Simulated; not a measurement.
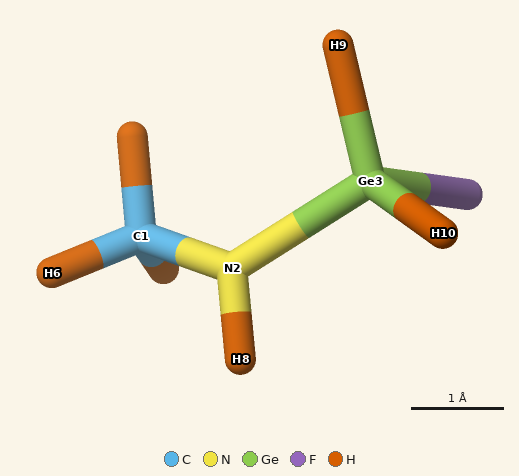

Figure 1. The input geometry (stick view, seen at a tilt; atoms are numbered from 1 in the order of the input). Sticks mark near contacts. Bond lengths as drawn: C–H 1.09 to 1.10 Å, C–N 1.45 Å, F–Ge 1.75 Å, Ge–H 1.53 Å, Ge–N 1.81 Å and H–N 1.01 Å.

# CH6FGeN: molecular dynamics (part 1 of 2)

CH6FGeN, computed with RKS PBE/def2-SVP.

The geometry comes from this level: PBE0-D4/def2-TZVP. Figures and captions count atoms from 1; the log counts them from 0 in places.

**What the program printed**
```
Functional definition: PBE
  name "PBE"
  cite "Perdew, Burke & Ernzerhof, Phys. Rev. Lett. 77, 3865 (1996) doi:10.1103/PhysRevLett.77.3865"
  parent pbe
  parameter kappa = 0.804
  parameter beta = 0.06672455060314922
  exchange = pbe_x(kappa = kappa, mu = beta*pi^2/3)
  correlation = pbe_c(beta = beta)
1177 factors; their error is unknown
mean field evaluation 1: about -61824.9298 eV, gradient 7.1e1 eV
mean field evaluation 2: about -61781.6138 eV, gradient 1.5e2 eV
mean field evaluation 4: about -61834.6824 eV, gradient 1.5e1 eV
mean field evaluation 8: about -61835.0668 eV, gradient 1.4e-1 eV
mean field evaluation 16: about -61834.9990 eV, gradient 2.1e-3 eV
mean field -61834.99901690 eV, -2272.3943006034 hartree, gradient 5.9e-5 eV, S^2 0.000000; 0 other end points of the search recorded, 0 dependent functions left out
the calculation of the forces begins
reference -61834.99905163 eV, -2272.3943018798 hartree; 30, 30 occupied and 74, 74 virtual orbitals, 1177 factors
md step     0: t =     0.00 fs  T =  1500.0 K  F+E_penalty+E_count = -61834.99901690 eV  E_kin = 1.551120 eV  conserved = -61833.44789691 eV  (29 SCF iters)
these checks for a lower state are left out or cut short: starts, cluster_reference, orbital_swaps, neighbouring_geometries, increment
1177 factors; their error is unknown
mean field -61834.94203814 eV, -2272.3922066727 hartree, gradient 2.0e-5 eV, S^2 0.000000; 0 other end points of the search recorded, 0 dependent functions left out
the calculation of the forces begins
reference -61834.94207319 eV, -2272.3922079605 hartree; 30, 30 occupied and 74, 74 virtual orbitals, 1177 factors
md step     1: t =     1.00 fs  T =  1448.5 K  F+E_penalty+E_count = -61834.94203814 eV  E_kin = 1.497867 eV  conserved = -61833.44417227 eV  (29 SCF iters)
[... from here on the SCF iterations and repeated set-up lines of each step are left out, up to the last step ...]
md step     2: t =     2.00 fs  T =  1332.7 K  F+E_penalty+E_count = -61834.81830424 eV  E_kin = 1.378113 eV  conserved = -61833.44020466 eV  (31 SCF iters)
md step     3: t =     3.00 fs  T =  1203.6 K  F+E_penalty+E_count = -61834.68513600 eV  E_kin = 1.244656 eV  conserved = -61833.44053391 eV  (31 SCF iters)
md step     4: t =     4.00 fs  T =  1065.4 K  F+E_penalty+E_count = -61834.54282708 eV  E_kin = 1.101757 eV  conserved = -61833.44120716 eV  (31 SCF iters)
md step     5: t =     5.00 fs  T =   913.7 K  F+E_penalty+E_count = -61834.38358832 eV  E_kin = 0.944840 eV  conserved = -61833.43901558 eV  (30 SCF iters)
md step     6: t =     6.00 fs  T =   775.3 K  F+E_penalty+E_count = -61834.23755713 eV  E_kin = 0.801698 eV  conserved = -61833.43630624 eV  (31 SCF iters)
md step     7: t =     7.00 fs  T =   686.0 K  F+E_penalty+E_count = -61834.14417789 eV  E_kin = 0.709336 eV  conserved = -61833.43551699 eV  (30 SCF iters)
md step     8: t =     8.00 fs  T =   657.1 K  F+E_penalty+E_count = -61834.11553119 eV  E_kin = 0.679477 eV  conserved = -61833.43701438 eV  (30 SCF iters)
md step     9: t =     9.00 fs  T =   666.7 K  F+E_penalty+E_count = -61834.12843458 eV  E_kin = 0.689430 eV  conserved = -61833.44032259 eV  (30 SCF iters)
md step    10: t =    10.00 fs  T =   667.7 K  F+E_penalty+E_count = -61834.13277381 eV  E_kin = 0.690467 eV  conserved = -61833.44406277 eV  (30 SCF iters)
md step    11: t =    11.00 fs  T =   614.9 K  F+E_penalty+E_count = -61834.07769545 eV  E_kin = 0.635881 eV  conserved = -61833.44406542 eV  (30 SCF iters)
md step    12: t =    12.00 fs  T =   520.9 K  F+E_penalty+E_count = -61833.97327349 eV  E_kin = 0.538640 eV  conserved = -61833.43739273 eV  (30 SCF iters)
md step    13: t =    13.00 fs  T =   476.3 K  F+E_penalty+E_count = -61833.92094535 eV  E_kin = 0.492564 eV  conserved = -61833.43165352 eV  (29 SCF iters)
md step    14: t =    14.00 fs  T =   551.3 K  F+E_penalty+E_count = -61834.00187423 eV  E_kin = 0.570057 eV  conserved = -61833.43569364 eV  (30 SCF iters)
md step    15: t =    15.00 fs  T =   697.2 K  F+E_penalty+E_count = -61834.15956518 eV  E_kin = 0.720910 eV  conserved = -61833.44334748 eV  (29 SCF iters)
md step    16: t =    16.00 fs  T =   811.0 K  F+E_penalty+E_count = -61834.27898633 eV  E_kin = 0.838643 eV  conserved = -61833.44610550 eV  (30 SCF iters)
md step    17: t =    17.00 fs  T =   844.2 K  F+E_penalty+E_count = -61834.30991449 eV  E_kin = 0.872964 eV  conserved = -61833.44396758 eV  (30 SCF iters)
md step    18: t =    18.00 fs  T =   817.8 K  F+E_penalty+E_count = -61834.27763165 eV  E_kin = 0.845712 eV  conserved = -61833.44027384 eV  (30 SCF iters)
md step    19: t =    19.00 fs  T =   780.2 K  F+E_penalty+E_count = -61834.23493317 eV  E_kin = 0.806763 eV  conserved = -61833.43788785 eV  (29 SCF iters)
md step    20: t =    20.00 fs  T =   763.4 K  F+E_penalty+E_count = -61834.21654168 eV  E_kin = 0.789423 eV  conserved = -61833.43823229 eV  (30 SCF iters)
md step    21: t =    21.00 fs  T =   764.0 K  F+E_penalty+E_count = -61834.21761206 eV  E_kin = 0.790084 eV  conserved = -61833.44010298 eV  (30 SCF iters)
md step    22: t =    22.00 fs  T =   761.7 K  F+E_penalty+E_count = -61834.21349087 eV  E_kin = 0.787674 eV  conserved = -61833.43993231 eV  (31 SCF iters)
md step    23: t =    23.00 fs  T =   765.4 K  F+E_penalty+E_count = -61834.21187016 eV  E_kin = 0.791499 eV  conserved = -61833.43610950 eV  (31 SCF iters)
md step    24: t =    24.00 fs  T =   822.8 K  F+E_penalty+E_count = -61834.26816952 eV  E_kin = 0.850828 eV  conserved = -61833.43485077 eV  (30 SCF iters)
md step    25: t =    25.00 fs  T =   943.1 K  F+E_penalty+E_count = -61834.39665093 eV  E_kin = 0.975245 eV  conserved = -61833.44097221 eV  (30 SCF iters)
md step    26: t =    26.00 fs  T =  1049.0 K  F+E_penalty+E_count = -61834.50979602 eV  E_kin = 1.084743 eV  conserved = -61833.44702069 eV  (30 SCF iters)
md step    27: t =    27.00 fs  T =  1060.7 K  F+E_penalty+E_count = -61834.51863655 eV  E_kin = 1.096849 eV  conserved = -61833.44637136 eV  (30 SCF iters)
md step    28: t =    28.00 fs  T =   984.5 K  F+E_penalty+E_count = -61834.43141211 eV  E_kin = 1.018084 eV  conserved = -61833.44051633 eV  (30 SCF iters)
md step    29: t =    29.00 fs  T =   899.3 K  F+E_penalty+E_count = -61834.33536019 eV  E_kin = 0.929901 eV  conserved = -61833.43512007 eV  (30 SCF iters)
md step    30: t =    30.00 fs  T =   878.0 K  F+E_penalty+E_count = -61834.31090089 eV  E_kin = 0.907928 eV  conserved = -61833.43504555 eV  (30 SCF iters)
md step    31: t =    31.00 fs  T =   923.4 K  F+E_penalty+E_count = -61834.35995450 eV  E_kin = 0.954826 eV  conserved = -61833.43972976 eV  (30 SCF iters)
md step    32: t =    32.00 fs  T =   971.8 K  F+E_penalty+E_count = -61834.41242978 eV  E_kin = 1.004963 eV  conserved = -61833.44481027 eV  (30 SCF iters)
md step    33: t =    33.00 fs  T =   952.8 K  F+E_penalty+E_count = -61834.39111091 eV  E_kin = 0.985304 eV  conserved = -61833.44601376 eV  (30 SCF iters)
md step    34: t =    34.00 fs  T =   851.0 K  F+E_penalty+E_count = -61834.27865973 eV  E_kin = 0.880045 eV  conserved = -61833.44158138 eV  (30 SCF iters)
md step    35: t =    35.00 fs  T =   722.9 K  F+E_penalty+E_count = -61834.13884292 eV  E_kin = 0.747570 eV  conserved = -61833.43672579 eV  (30 SCF iters)
md step    36: t =    36.00 fs  T =   629.3 K  F+E_penalty+E_count = -61834.04030477 eV  E_kin = 0.650703 eV  conserved = -61833.43726771 eV  (30 SCF iters)
md step    37: t =    37.00 fs  T =   570.0 K  F+E_penalty+E_count = -61833.97894708 eV  E_kin = 0.589475 eV  conserved = -61833.43917977 eV  (30 SCF iters)
md step    38: t =    38.00 fs  T =   522.7 K  F+E_penalty+E_count = -61833.92716471 eV  E_kin = 0.540464 eV  conserved = -61833.43834349 eV  (31 SCF iters)
md step    39: t =    39.00 fs  T =   494.1 K  F+E_penalty+E_count = -61833.89361554 eV  E_kin = 0.510902 eV  conserved = -61833.43623194 eV  (29 SCF iters)
md step    40: t =    40.00 fs  T =   511.2 K  F+E_penalty+E_count = -61833.90817510 eV  E_kin = 0.528576 eV  conserved = -61833.43504802 eV  (30 SCF iters)
md step    41: t =    41.00 fs  T =   589.9 K  F+E_penalty+E_count = -61833.98841585 eV  E_kin = 0.610053 eV  conserved = -61833.43600785 eV  (30 SCF iters)
md step    42: t =    42.00 fs  T =   715.6 K  F+E_penalty+E_count = -61834.11909730 eV  E_kin = 0.739955 eV  conserved = -61833.43948151 eV  (30 SCF iters)
md step    43: t =    43.00 fs  T =   838.8 K  F+E_penalty+E_count = -61834.24758540 eV  E_kin = 0.867367 eV  conserved = -61833.44385919 eV  (30 SCF iters)
md step    44: t =    44.00 fs  T =   902.9 K  F+E_penalty+E_count = -61834.31105388 eV  E_kin = 0.933628 eV  conserved = -61833.44485820 eV  (30 SCF iters)
md step    45: t =    45.00 fs  T =   900.8 K  F+E_penalty+E_count = -61834.29975766 eV  E_kin = 0.931539 eV  conserved = -61833.43966408 eV  (30 SCF iters)
md step    46: t =    46.00 fs  T =   900.6 K  F+E_penalty+E_count = -61834.29012153 eV  E_kin = 0.931310 eV  conserved = -61833.43435275 eV  (30 SCF iters)
md step    47: t =    47.00 fs  T =   966.8 K  F+E_penalty+E_count = -61834.35664920 eV  E_kin = 0.999748 eV  conserved = -61833.43677820 eV  (30 SCF iters)
md step    48: t =    48.00 fs  T =  1071.3 K  F+E_penalty+E_count = -61834.46618098 eV  E_kin = 1.107817 eV  conserved = -61833.44306377 eV  (30 SCF iters)
md step    49: t =    49.00 fs  T =  1131.6 K  F+E_penalty+E_count = -61834.52593596 eV  E_kin = 1.170204 eV  conserved = -61833.44572626 eV  (30 SCF iters)
these checks for a lower state are left out or cut short: starts, cluster_reference, orbital_swaps, neighbouring_geometries, increment
1177 factors; their error is unknown
mean field -61834.49084354 eV, -2272.3756255768 hartree, gradient 1.9e-5 eV, S^2 0.000000; 0 other end points of the search recorded, 0 dependent functions left out
the calculation of the forces begins
reference -61834.49087925 eV, -2272.3756268893 hartree; 30, 30 occupied and 74, 74 virtual orbitals, 1177 factors
1177 factors; their error is unknown
mean field evaluation 416: about -61833.2113 eV, gradient 2.2e1 eV
mean field -61834.49084354 eV, -2272.3756255768 hartree, gradient 2.3e-5 eV, S^2 0.000000; 1 other end points of the search recorded, 0 dependent functions left out
the calculation of the forces begins
reference -61834.49087925 eV, -2272.3756268893 hartree; 30, 30 occupied and 74, 74 virtual orbitals, 1177 factors
md step    50: t =    50.00 fs  T =  1105.2 K  F+E_penalty+E_count = -61834.49084354 eV  E_kin = 1.142909 eV  conserved = -61833.44338004 eV  (29 SCF iters)
```

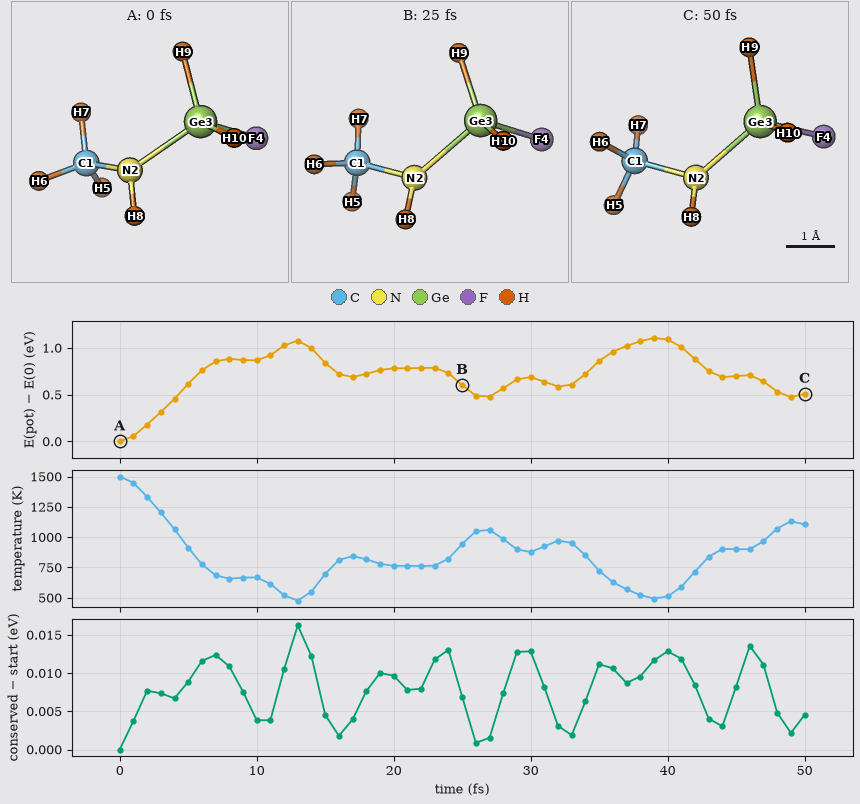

Figure 2. Frames of the molecular dynamics (ball-and-stick, seen at a tilt) above the curves, on which the letters mark them. The trajectory kept here has 51 frames over 50 fs. The temperature starts at 1500 K, ranges from 476 to 1500 K and averages 850 K over the second half. The potential energy ends 0.508 eV above its first value. The conserved quantity stays within 0.016 eV. After an unweighted best fit of the last frame on the first, the root-mean-square displacement is 0.54 Å, and H5 has moved furthest (0.93 Å).

```
Total energy: -61834.49087925 eV, -2272.3756268893 hartree
Atom 0 at     0.058069     1.327126    -0.792898 Å, force     1.207594     0.337197    -0.860350 eV/Å
Atom 1 at    -0.568874     0.148966    -0.262280 Å, force    -0.050154    -0.433848     0.579970 eV/Å
Atom 2 at     0.150082    -1.002501     0.991628 Å, force    -0.512803     1.184775     1.577802 eV/Å
Atom 3 at     0.348154    -2.525237     0.220050 Å, force     0.493162    -1.030530    -0.671113 eV/Å
Atom 4 at    -0.505719     1.614138    -1.713065 Å, force     0.217272     0.182791     0.072317 eV/Å
Atom 5 at     0.052801     2.212853    -0.102007 Å, force     0.176094    -0.099552    -0.185659 eV/Å
Atom 6 at     1.146752     1.134937    -1.148841 Å, force    -1.284573     0.199203     0.574841 eV/Å
Atom 7 at    -1.583871     0.307726    -0.177498 Å, force     0.257121    -0.387720     0.199083 eV/Å
Atom 8 at     1.366646    -0.629002     1.948300 Å, force     0.188809     0.104171    -1.104955 eV/Å
Atom 9 at    -0.787697    -1.314604     2.179718 Å, force    -0.692521    -0.056487    -0.181937 eV/Å
Dipole moment:    -0.123195     0.551079     0.033103 e Å
```

**Trajectory as extended XYZ (Å, eV, eV/Å), 21 of the 51 frames kept, from step=0 to step=50**
```
10
Properties=species:S:1:pos:R:3:forces:R:3 step=0 time_fs=0.0 energy=-61834.99902 temperature=1500.0
C     0.1169    1.0564   -0.9446   -0.2483  -0.1941   0.3098
N    -0.6146    0.3483    0.0882    0.3645   0.2503   0.1057
Ge    0.1246   -1.0087    1.0219    0.0372   0.0252   0.3249
F     0.4239   -2.4046    0.0030    0.1036  -0.5015  -0.3604
H     0.1288    0.5398   -1.9119    0.0422  -0.2264  -0.5607
H    -0.3043    2.0546   -1.0944   -0.1858   0.5471  -0.1255
H     1.1552    1.1907   -0.6309    0.5443   0.0829   0.1319
H    -1.5958    0.2450   -0.1219   -0.6826  -0.0795  -0.0962
H     1.5134   -0.5828    1.5075    0.2089   0.1237   0.0850
H    -0.8651   -1.4899    2.0862   -0.1839  -0.0276   0.1855
10
Properties=species:S:1:pos:R:3:forces:R:3 step=2 time_fs=2.0 energy=-61834.81830 temperature=1332.7
C     0.1141    1.0736   -0.9453   -1.4137  -1.1952  -0.4739
N    -0.5948    0.3188    0.0790   -0.4557   0.6898  -0.4479
Ge    0.1176   -1.0005    1.0236    1.8360  -1.0515   1.3540
F     0.4302   -2.4271   -0.0116   -0.2108   0.1721   0.2603
H     0.1305    0.5957   -1.9622   -0.0961   0.1427   0.2452
H    -0.2938    2.0721   -1.0183   -0.4044   0.9051  -0.2253
H     1.1127    1.1723   -0.6250    2.0378   0.2536   0.4810
H    -1.5917    0.1912   -0.0801   -0.3080   0.1524  -0.1654
H     1.6153   -0.6290    1.5674   -1.0554  -0.0994  -0.4827
H    -0.7998   -1.4089    2.2402    0.0703   0.0302  -0.5454
10
Properties=species:S:1:pos:R:3:forces:R:3 step=5 time_fs=5.0 energy=-61834.38359 temperature=913.7
C     0.1032    1.0936   -0.9484    0.4826   0.1282   0.3040
N    -0.5685    0.2784    0.0624   -2.0361   1.3509  -1.3013
Ge    0.1091   -0.9894    1.0276    3.3748  -2.6401   2.4399
F     0.4388   -2.4600   -0.0321   -0.5537   0.8965   0.9292
H     0.1251    0.6906   -2.0147   -0.2256   0.2272   0.7785
H    -0.3008    2.1475   -0.9199    0.1468  -0.5501  -0.2557
H     1.1681    1.1607   -0.5917   -0.3294   0.1121  -0.4260
H    -1.5962    0.1250   -0.0296    0.6254   0.5293  -0.2684
H     1.6888   -0.7044    1.6199   -1.5980  -0.0204  -0.8386
H    -0.6963   -1.2857    2.4249    0.1131  -0.0337  -1.3618
10
Properties=species:S:1:pos:R:3:forces:R:3 step=8 time_fs=8.0 energy=-61834.11553 temperature=657.1
C     0.0948    1.1139   -0.9491    1.4636   0.8615   1.7547
N    -0.5537    0.2464    0.0380   -1.3892   1.8880  -1.6137
Ge    0.1046   -0.9813    1.0344    3.7536  -3.4915   2.2301
F     0.4449   -2.4888   -0.0486   -0.7749   1.3054   1.3329
H     0.1010    0.8013   -2.0100   -0.2595  -0.2371  -0.0762
H    -0.2987    2.1844   -0.8437    0.2750  -0.9344  -0.2946
H     1.2089    1.1600   -0.5895   -1.4384   0.0882  -0.7886
H    -1.5614    0.1018   -0.0031   -0.3847   0.5458  -0.4783
H     1.6317   -0.7805    1.6030   -0.9381   0.2401  -0.7328
H    -0.5860   -1.1665    2.4979   -0.3074  -0.2660  -1.3335
```

Time and hardware: the run behind this (10 atoms in its input) took 47 s on 4 threads of Arm Neoverse V1. Launch command: `dft run in.yaml --threads 4 --pin off --events-out ev --progress --plain --max-ram 10444MiB`. The host was shared, and the program was a development build.
